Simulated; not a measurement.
# Run report: LaSe, field-gradient calculation

System: LaSe (2 atoms in the cell).
Method: DFT, PBE, all-electron PAW with datasets made for the crystal, scalar-relativistic, no spin polarisation.

The structure derives from an entry of the Crystallography Open Database. Its volume is 1.05 times that of the source entry. It belongs to a series of runs on one base structure; here: volume scaled by 1.05, crystal datasets.

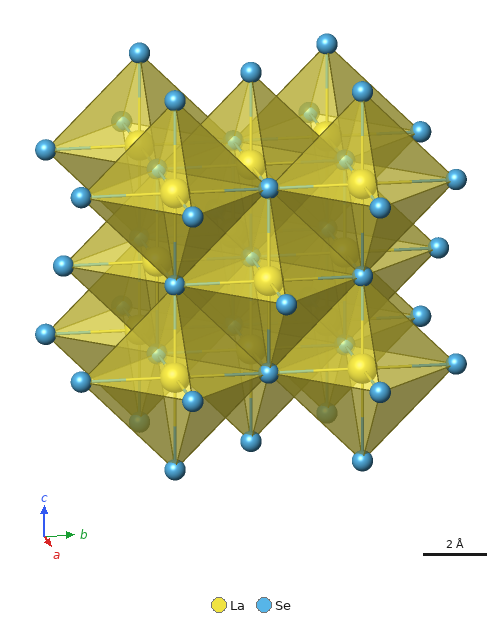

Figure 1. The structure (polyhedral view of the cell 4 times as large as that of the calculation, set on its symmetry axes, seen slightly off an axis; polyhedra are completed across the faces of the cell).

Input file
```yaml
crystal:
  lattice:
    - [0.0, 3.073582583, 3.073582583]
    - [3.073582583, 0.0, 3.073582583]
    - [3.073582583, 3.073582583, 0.0]
  atoms:
    - { symbol: La, position: [0.0, 0.0, 0.0] }
    - { symbol: Se, position: [0.5, 0.5, 0.5] }
kpoints:
  mp_grid: { grid: [7, 7, 7] }
scf:
  occupations: { method: fermi_dirac, width: 0.02 }
hamiltonian:
  xc: pbe
  pseudopotentials: { kind: all_electron, datasets: crystal }
output:
  forces: true
  stress: true
  eigenvalues: true
  efg: { contact_densities: true }
```

Run on 1 thread of an Arm (aarch64) CPU, shared host.

Launched with:
```bash
dft run input.yaml --threads 1 --pin off --max-ram 2048MiB --backend cpu --events-out ev --progress --plain --runs-dir out
```

What the program printed
```
hamiltonian.pseudopotentials.datasets: crystal makes datasets for this crystal and solves the spheres of its atoms anew in each pass: cutoff 260.0 eV, the density's 1040.0 eV; recipe a7fd6524a691.33, for an error of 0.50 meV an atom under PBE, 1.0 meV for the cell; an energy difference from a run of another recipe may be off by several times the error for the cell, under r2SCAN by more, where some 0.1 meV an atom stays at smaller errors; Se in spheres of 1.376 Å, 6 of its electrons in bands, 10 on its site; La in spheres of 1.376 Å, 11 of its electrons in bands; only band paths and densities of states list, in semicore columns, the levels of the semicore shells that are solved separately: 3d of Se
band count auto-derived: 22 (N_el = 17.0; filled up to band 9; 13 by the electrons, moments and atoms)
La: output.efg is read without spin–orbit coupling, which moves field gradients at and beside such atoms by some per cent and up to a factor of two; PAW files take it under magnetization.noncollinear and magnetization.spin_orbit
Engine: dft, aarch64-unknown-linux-gnu
Pseudopotentials: kind: all_electron
Pseudopotential: La, paw, valence charge 11, recommended cutoff 260 eV (normal), crystal/all_electron/pbe/scalar/gaussian/La, Koelling and Harmon's equation, gaussian nucleus
Pseudopotential: Se, paw, valence charge 16, recommended cutoff 260 eV (normal), crystal/all_electron/pbe/scalar/gaussian/Se, Koelling and Harmon's equation, gaussian nucleus
Functional definition: PBE
  parameter kappa = 0.804
  parameter beta = 0.06672455060314922
  exchange = pbe_x(kappa = kappa, mu = beta*pi^2/3)
  correlation = pbe_c(beta = beta)
Crystal: 2 atoms, lattice volume = 58.072 Å³
Basis set: ecut = 260 eV, 537 PW (Γ), exchange–correlation on 48×48×48 points (8 copies of the dense FFT grid, shifted against one another)
Bands: 22, of which v1, the nominal top of the filled ones, is band 9 counted from 1 (8 counted from 0)
Symmetry: 48 space group operations
Space group: Fm-3m (ITA 225), of the structure as read, at distance tolerance 3.9e-5 Å
k-points: 20 of 343
Non-local potential: La, projectors of the file, l = 0: 2, l = 1: 2, l = 2: 1, l = 3: 2
Non-local potential: Se, projectors of the file, l = 0: 1, l = 1: 1
PAW form: soft (Blöchl's): semilocal exchange-correlation on the pseudo side does not see the compensation charge
PAW one-centre angular grid: La, 590 points (default); XC on its mesh's 1849 points in the sphere
PAW one-centre angular grid: Se, 110 points (default); XC on its mesh's 1903 points in the sphere
Initial density: superposition of atomic densities (neutral atoms: chi_scale 0, normalization atom)
Initial wavefunctions: pseudopotential atomic-orbital guess
Functional: x = pbe(κ = 0.804, μ = 0.2195149727645171), c = pbe(β = 0.06672455060314922)
iter 1 solved again at ethr=2.03e-3 eV; its pass at ethr=1.00e-1 eV (dr2=3.45e-1 eV) is discarded
SCF iter   1: F=—  HF=-297237.893402 eV  |F-HF|=—  |Δ(HF+E_count)|=         —  Δρ=1.73e-2  dr2=3.12e-1  ethr=2.03e-3  ⟨swp⟩=3.0  Hψ=2850  notcnv=0
preconditioner: auto → Kerker (q_TF=auto, 2.223 Å⁻¹)  [metal: Δε(μ)=0.037 eV  Ē_g=13.033 eV  σ=0.020 eV  W_gap=0.41  n_scr=14 (ndim 8)  ℏωp=18.9 eV  f_vac=0.000  D(μ)=3.17/eV (n_scr^D=26)]
SCF iter   2: F=—  HF=-297237.853057 eV  |F-HF|=—  |Δ(HF+E_count)|=   4.03e-2  Δρ=1.10e-2  dr2=1.20e-1  ethr=1.83e-3  ⟨swp⟩=2.0  Hψ=880  notcnv=0
iter 3 solved again at ethr=4.26e-5 eV; its pass at ethr=7.03e-4 eV (dr2=7.24e-3 eV) is discarded
SCF iter   3: F=—  HF=-297237.836441 eV  |F-HF|=—  |Δ(HF+E_count)|=   1.66e-2  Δρ=3.15e-3  dr2=7.25e-3  ethr=4.26e-5  ⟨swp⟩=2.7  Hψ=2062  notcnv=0  defer=3
SCF iter   4: F=—  HF=-297237.837188 eV  |F-HF|=—  |Δ(HF+E_count)|=   7.47e-4  Δρ=1.64e-3  dr2=2.00e-3  ethr=4.26e-5  ⟨swp⟩=2.1  Hψ=683  notcnv=0  defer=1
SCF iter   5: F=—  HF=-297237.837763 eV  |F-HF|=—  |Δ(HF+E_count)|=   5.75e-4  Δρ=2.66e-4  dr2=6.47e-5  ethr=1.18e-5  ⟨swp⟩=2.5  Hψ=1232  notcnv=0  defer=3
SCF iter   6: F=—  HF=-297237.837807 eV  |F-HF|=—  |Δ(HF+E_count)|=   4.43e-5  Δρ=1.08e-4  dr2=7.08e-6  ethr=3.81e-7  ⟨swp⟩=3.0  Hψ=682  notcnv=0  defer=2
SCF iter   7: F=—  HF=-297237.837808 eV  |F-HF|=—  |Δ(HF+E_count)|=   6.98e-7  Δρ=4.11e-5  dr2=1.60e-6  ethr=4.16e-8  ⟨swp⟩=2.7  Hψ=635  notcnv=0  defer=1
SCF iter   8: F=-297237.837809 eV  HF=-297237.837809 eV  |F-HF|=2.63e-8  |Δ(HF+E_count)|=   4.87e-7  Δρ=8.99e-6  dr2=4.82e-8  ethr=9.42e-9  ⟨swp⟩=2.9  Hψ=652  notcnv=0  defer=1
SCF 1 converged in 8 iterations: F = -297237.837808 eV  dr2 = 4.82e-8
  Residual-converged pass: ⟨swp⟩=4.8  Hψ=993  notcnv=0  max |occ|·‖R‖ = 5.1e-6 eV (tolerance 5.3e-6 eV)  dr2=4.65e-8  dr2_onsite=3.67e-8  max |Δocc| = 7.6e-9
  greatest PAW one-centre occupation: 0.968 electrons in one spin orbital (limit 2), on the La atom at site 0 (counted from 0), in its partial waves of l = 0
SCF converged after 8 iterations
Free energy (F): -297237.837808 eV
Harris-Foulkes:  -297237.837808 eV  (|F-HF|=2.63e-8)
Internal energy: -297237.834144 eV  (E = F + TS)
E sigma→0 (E₀):  -297237.835976 eV
Entropy (-TS):   -0.003664 eV (-1.832 meV/atom)
Past the cutoff: the bands carry plane waves up to 1.75 times it, of which those up to 1.5 times it add -0.000094 eV an atom, each by itself; the spheres take 0.000088 eV an atom off the energy for waves past 1.75 times it
By the cutoff:   a pressure is off by up to 0.005 GPa (1.2 times the spheres' own share and the shells' term, over an atom's volume, and 0.004 GPa: a bound that held against runs at twice the plane waves)
Past the cutoffs: a stress includes 0.0007 GPa for waves and charges beyond them, in addition to the slope of what the spheres take
In the spheres:  the bands' charges fall short by 4.3e-6 e at most (sound up to 1e-3), those of shells solved beside the bands by 1.5e-8 e (sound up to 5e-4)
Fermi energy:    13.917478 eV
--- Per-component energies (eV) ---
  E_band       = 12.880449
  E_kinetic    = 336.872235
  E_local      = -1892.974026  (includes V_loc(G=0)·N_el)
  E_nonlocal   = -37.657048
  E_hartree    = 942.037411
  E_xc         = -222.143879
  E_vxc        = -281.516974  (∫ρ·V_xc dr)
  E_paw        = -301116.766243  (= ΣΔE_a)
  E_vpaw       = -7222.469219  (= ΣTr[D̂ρ^β])
  E_ewald      = -2473.757226
  E_smearing   = -0.003664  (= −TS)
  E_closure    = 7226.554633  (closes the sum)
  Σ components = -297237.837808   (vs F -297237.837808, Δ=0.00e0)
  The terms above E_closure are by the made datasets' own strengths, without shells solved beside the bands.
--- Forces (eV/Å), atoms counted from 1 ---
  atom   1  La    -0.00000000    -0.00000000    -0.00000000
  atom   2  Se     0.00000000     0.00000000    -0.00000000
  max |Σ_I F_I| component: 1.62e-29 eV/Å
--- Stress (GPa, compression-positive) ---
       -1.253687       0.000000       0.000000
       -0.000000      -1.253687       0.000000
        0.000000       0.000000      -1.253687
  P = ⅓ Tr σ = -1.2537 GPa (-12.537 kbar)
  It holds what live shells' own plane waves past their cutoff add
--- PAW observables at the nuclei: V_zz in 10²¹ V/m², potentials from the cell's mean, atoms counted from 1 ---
  atom   1  La V_zz =    +0.000000   η = 0.0000   by run symmetry: forbidden
            electrostatic potential = -9875.474071 V   contact ρ = 2246625.899201 e/Å³
  atom   2  Se V_zz =    +0.000000   η = 0.0000   by run symmetry: forbidden
            electrostatic potential = -4713.669382 V   contact ρ = 262942.375785 e/Å³
--- Band table (eV; the first three rows and the last of 20) ---
  k-point 0: bands = ["-19.5654", "-3.1572", "-3.1572", "-3.1572", "-0.2571", "10.8652", "10.8652", "10.8652", "13.9508", "13.9508", "13.9508", "14.6919", "14.7891", "14.7891", "14.8790", "15.4079", "15.4079", "15.4079", "15.8105", "15.8105"]
  k-point 1: bands = ["-19.5578", "-3.3482", "-3.1632", "-3.1632", "-0.0106", "10.1656", "10.4896", "10.4896", "13.9018", "14.1970", "14.1970", "15.0687", "15.0687", "15.0962", "15.4031", "15.4103", "15.4705", "15.4705", "16.0489", "16.2408"]
  k-point 2: bands = ["-19.5407", "-3.7026", "-3.1766", "-3.1766", "0.4772", "9.0744", "9.8695", "9.8695", "14.1028", "14.7131", "14.7131", "15.2278", "15.2278", "15.2933", "15.4158", "15.7314", "15.7314", "15.8798", "17.2540", "17.7057"]
  k-point 19: bands = ["-19.5128", "-3.5770", "-3.4813", "-3.3339", "0.3246", "9.3366", "9.9951", "10.0418", "13.9683", "14.5782", "15.1452", "15.1847", "15.2433", "15.3474", "15.3546", "15.7899", "16.1617", "17.0104", "17.3582", "17.5532"]
```

Key numbers

| quantity | value |
| --- | --- |
| outcome | converged |
| space group (tolerance 0.01 Å) | Fm-3m (225) |
| electrons in bands (core shells apart) | 17 |
| free energy | −297237.8378 eV |
| Fermi energy | 13.917 eV |
| pressure | −1.25 GPa |
| field gradient V_zz (10²¹ V/m²) | zero at all sites |
| largest force (length of the vector) | under 0.001 eV/Å |
| wall time | 13 s |
| peak memory | 0.48 GiB |

Warnings of the run: the field gradients leave out spin–orbit coupling.
